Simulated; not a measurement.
# S_i in Li₉S₃N: formation energy and charge states

An S interstitial, placed in a void with 8 neighbours (S_i) in Li₉S₃N (Pm3̄m), in a supercell of 104 atoms. The total energies were computed with PBEsol. Formation energies are given with chemical potentials of the pure elements. For S this is the S-rich limit, where the defect costs the least; other conditions shift all charge states alike. The solid line is the lowest formation energy, dotted lines continue each charge state, and the slope is the charge.

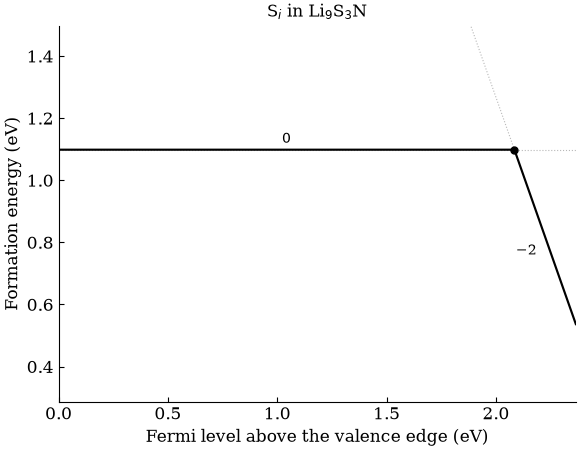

From the valence edge to the conduction edge the lowest charge state goes 0 → −2. The transition level is ε(0/−2) = 2.08 eV, counted from the valence edge. −1 is never the lowest state: the defect goes from 0 straight to −2, which is called negative-U behaviour.

Charge states from +1 to −2 were run. Only this site was run; in some charge states another one may be lower. The corrections for finite cell size reach 0.33 eV. The gap of 2.37 eV is that of PBEsol, which is as a rule too small; with a hybrid functional levels can move by several tenths of an eV too. Whether Li₉S₃N takes this structure at room conditions isn't tested here.

Wall times in the study that this comes from, which may hold more runs than are used here, all on 4 threads of Arm Neoverse V2, shared host:

| run | level | formula | atoms | charge | k-mesh | cutoff | runs | wall time |
| --- | --- | --- | --- | --- | --- | --- | --- | --- |
| relaxation of atoms | PBEsol | Li72S25N8 | 105 | -2 | 1×1×1 | 420 eV | 1 | 3.8 min |
| relaxation of atoms | PBEsol, spin-polarised | Li72S25N8 | 105 | -1 | 1×1×1 | 420 eV | 1 | 4.8 min |
| relaxation of atoms | PBEsol | Li72S25N8 | 105 | 0 | 1×1×1 | 420 eV | 1 | 8.8 min |
| relaxation of atoms | PBEsol, spin-polarised | Li72S25N8 | 105 | +1 | 1×1×1 | 420 eV | 1 | 4.3 min |
| relaxation of atoms | PBEsol, spin-polarised | Li72S25N8 | 105 | 0 | 1×1×1 | 420 eV | 1 | 6.4 min |
| relaxation of atoms | PBEsol | Li9S3N | 13 in the unit cell | 0 | 1×1×1 | 420 eV | 1 | 20 s |
| SCF and bands | PBEsol | Li9S3N | 13 | 0 | 5×5×5 | 420 eV | 2 | 3.9 to 4.2 s each |
| SCF, from a saved state | PBEsol | Li72S25N8 | 105 | -2 | 2×2×2 | 420 eV | 1 | 2.4 min |
| SCF, from a saved state | PBEsol | Li72S25N8 | 105 | 0 | 2×2×2 | 420 eV | 4 | 2.2 to 2.7 min each |
| SCF and fields at the nuclei, from a saved state | PBEsol, spin-polarised | Li72S25N8 | 105 | -1 | 2×2×2 | 420 eV | 1 | 5.7 min |
| SCF and fields at the nuclei, from a saved state | PBEsol, spin-polarised | Li72S25N8 | 105 | +1 | 2×2×2 | 420 eV | 1 | 5.6 min |
| SCF and fields at the nuclei, from a saved state | PBEsol, spin-polarised | Li72S25N8 | 105 | 0 | 2×2×2 | 420 eV | 1 | 5.5 min |
| SCF | PBEsol | Li9S3N | 104 | 0 | 2×2×2 | 420 eV | 1 | 16 s |
| place-levels (post-processing) | PBEsol | Li72S25N8 | 105 | 0 | – | – | 1 | 0.58 s |

Each time is that of one step. Some steps read the files of earlier runs, which need not all be listed here.
